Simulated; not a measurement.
Single-point calculation of C8H11BF4S (charge −1)

- system: C8H11BF4S, charge −1, multiplicity 2
- method: UKS PBE0-D4/def2-SVP

The geometry comes from this level: PBE-D4/def2-SVP.

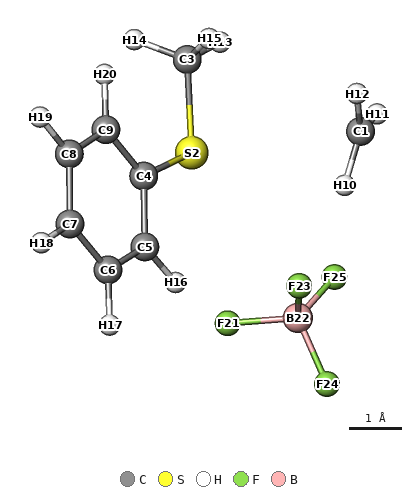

Fig. 1: The input geometry (ball-and-stick view, seen at an oblique angle; atoms are numbered from 1 in the order of the input). Sticks are drawn by distance; a stretched bond gets none, so the picture shows separate pieces. Bond lengths as drawn: B–F 1.41 to 1.43 Å, C–C 1.40 to 1.42 Å, C–H 1.10 to 1.11 Å and C–S 1.77 to 1.81 Å.

Input file:
```yaml
crystal:
  periodic: [false, false, false]
  atoms:
    - {symbol: C, position_ang: [2.982845, 1.257187, 0.993526]}
    - {symbol: S, position_ang: [0.903436, -0.326479, -1.128715]}
    - {symbol: C, position_ang: [1.277172, 1.026403, -2.275971]}
    - {symbol: C, position_ang: [-0.805384, -0.051469, -0.758277]}
    - {symbol: C, position_ang: [-1.352471, -0.873160, 0.257675]}
    - {symbol: C, position_ang: [-2.698034, -0.727802, 0.608865]}
    - {symbol: C, position_ang: [-3.519411, 0.224048, -0.024871]}
    - {symbol: C, position_ang: [-2.971164, 1.039133, -1.024887]}
    - {symbol: C, position_ang: [-1.621638, 0.908720, -1.394933]}
    - {symbol: H, position_ang: [2.400254, 0.476734, 1.507686]}
    - {symbol: H, position_ang: [3.938112, 0.995173, 0.514339]}
    - {symbol: H, position_ang: [2.595611, 2.282357, 0.884659]}
    - {symbol: H, position_ang: [2.362204, 0.943257, -2.478987]}
    - {symbol: H, position_ang: [0.723437, 0.946685, -3.234945]}
    - {symbol: H, position_ang: [1.085437, 2.015605, -1.812169]}
    - {symbol: H, position_ang: [-0.699326, -1.603559, 0.764359]}
    - {symbol: H, position_ang: [-3.108471, -1.367755, 1.406045]}
    - {symbol: H, position_ang: [-4.576530, 0.332381, 0.265021]}
    - {symbol: H, position_ang: [-3.596712, 1.792971, -1.530551]}
    - {symbol: H, position_ang: [-1.216680, 1.560464, -2.182129]}
    - {symbol: F, position_ang: [0.838664, -2.873260, 1.141129]}
    - {symbol: B, position_ang: [1.591369, -2.175087, 2.137295]}
    - {symbol: F, position_ang: [0.949166, -0.926721, 2.381020]}
    - {symbol: F, position_ang: [1.621610, -2.931911, 3.322407]}
    - {symbol: F, position_ang: [2.896492, -1.943896, 1.662391]}
basis:
  gaussian: {orbitals: def2-SVP, initial_orbitals: start.molden}
total_charge: -1
magnetization: {spin_polarized: true, initial_magnetization: 1}
hamiltonian: {xc: pbe0, dispersion: d4}
scf: {omitted_lower_state_checks: [starts]}
output: {orbitals: {seedname: orbitals}}
```

Hardware: 4 threads of Arm Neoverse V1, 23 GiB of memory available, shared host.

Launched with:
```bash
dft run in.yaml --threads 4 --pin off --events-out ev --progress --plain --max-ram 6963MiB
```

Log:
```
Functional definition: PBE0
  name "PBE0"
  cite "Adamo & Barone, J. Chem. Phys. 110, 6158 (1999) doi:10.1063/1.478522"
  cite "Perdew, Burke & Ernzerhof, Phys. Rev. Lett. 77, 3865 (1996) doi:10.1103/PhysRevLett.77.3865"
  parent pbe
  parameter a = 0.25
  parameter kappa = 0.804
  parameter beta = 0.06672455060314922
  exchange = (1 - a)*pbe_x(kappa = kappa, mu = beta*pi^2/3) + a*exact_x
  correlation = pbe_c(beta = beta)
these checks for a lower state are left out or cut short: starts
2554 factors; integrals over basis functions are off by at most 1.3e-3 eV
mean field evaluation 1: about -30816.5717 eV, gradient 7.4e0 eV
mean field evaluation 2: about -30816.7985 eV, gradient 2.4e-1 eV
mean field evaluation 4: about -30817.3702 eV, gradient 4.4e-3 eV
mean field -30817.37022953 eV, -1132.5174671715 hartree, gradient 5.0e-5 eV, S^2 0.754538; 0 other end points of the search recorded, 0 dependent functions left out
reference -30817.37026891 eV, -1132.5174686186 hartree; 59, 58 occupied and 196, 197 virtual orbitals, 2554 factors
Total energy: -30818.02353847 eV, -1132.5414758321 hartree
Checks for a lower state left out: starts
```

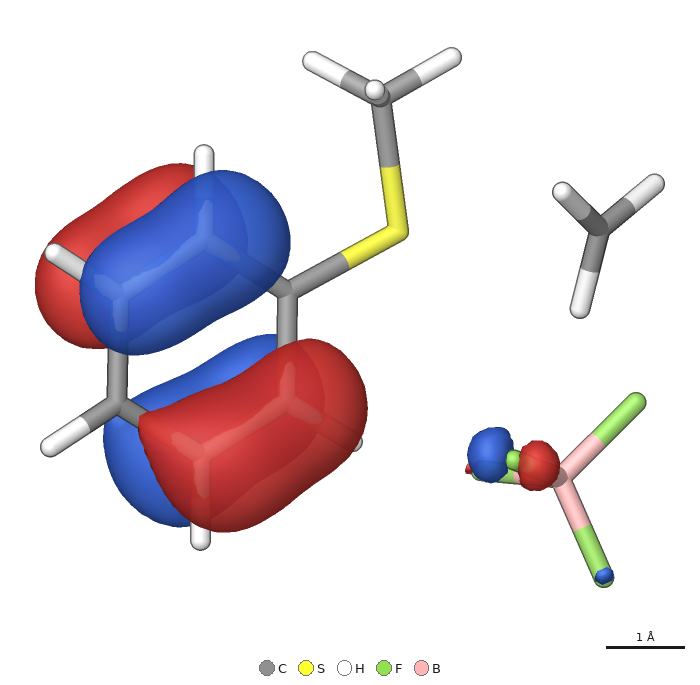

Fig. 2: One frontier orbital at ±0.1 Å⁻³ᐟ² (red and blue are the two phases), seen face on. The HOMO−1 (β), at −4.32 eV. By Hirshfeld shares it lies mainly on C6 (25 %), C9 (20 %), C5 (20 %) and C8 (20 %).

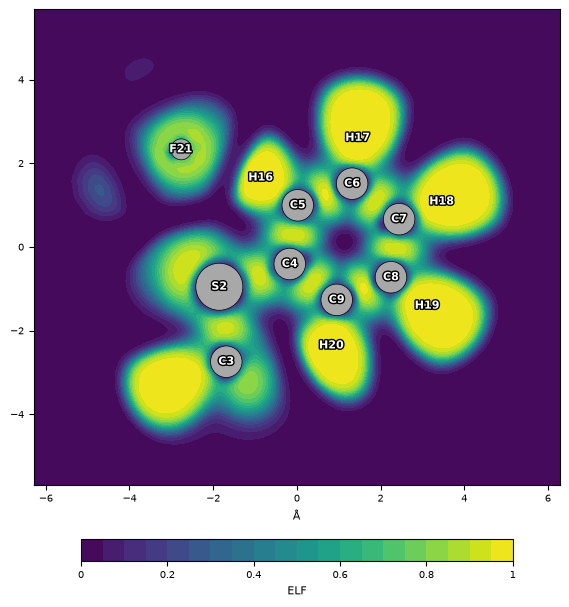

Fig. 3: ELF on the plane of atoms C6, C7 and C8. Grey discs, where drawn, cover atomic cores. Atoms in the plane: S, C, H and F. F21···H16 (2.03 Å): the ELF is only about 0.05 between them (a non-bonded, intermolecular contact). C–S (1.77 Å): the ELF peaks at about 0.95 between the atoms, as expected for localised, shared-pair bonding. C–H (1.10 Å): the ELF climbs to about 1 towards the hydrogen, as it does in any bond to H (a covalent bond by its length).

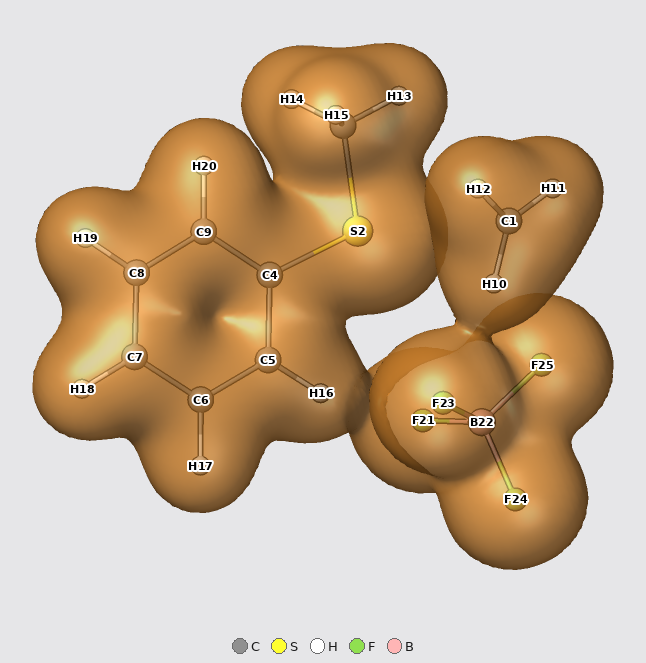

Fig. 4: Isosurface of the total electron density at 0.08 e/Å³ (orange), seen face on. At this value the surface is in one piece. On the grid the lowest density along these lines, outside the cores, is 0.14 e/Å³ (F···H, 2.03 Å), 2 e/Å³ (C–C, 1.40 Å), 1.1 e/Å³ (B–F, 1.41 Å) and 1.3 e/Å³ (C–S, 1.77 Å).

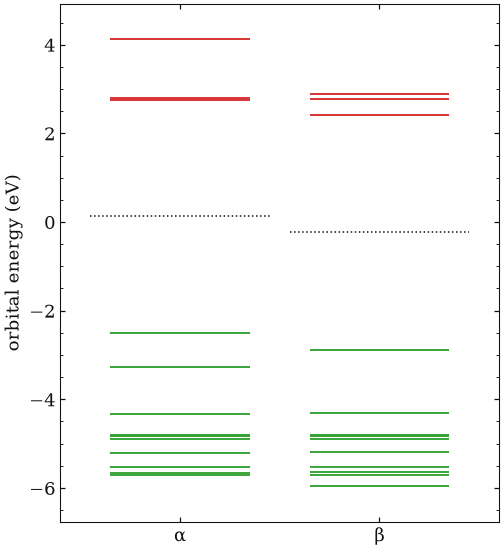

Fig. 5: Orbital energies near the frontier for α and β spins; the dotted line parts filled from empty levels, and levels within 0.02 eV of each other stand side by side. α: highest filled −2.51 eV, lowest empty 2.76 eV, 5.27 eV apart; β: highest filled −2.89 eV, lowest empty 2.42 eV, 5.31 eV apart.

Summary:

```csv
quantity,value
outcome,converged
total energy,−30818.0235 eV
mean-field energy,−30817.3703 eV
dispersion energy,−0.6533 eV
⟨S²⟩,0.755
SCF solution under orbital rotations,stable
HOMO (either spin),−2.51 eV
LUMO (either spin),2.42 eV
wall time,17 s (CPU time 64 s)
peak memory,1.3 GiB
```
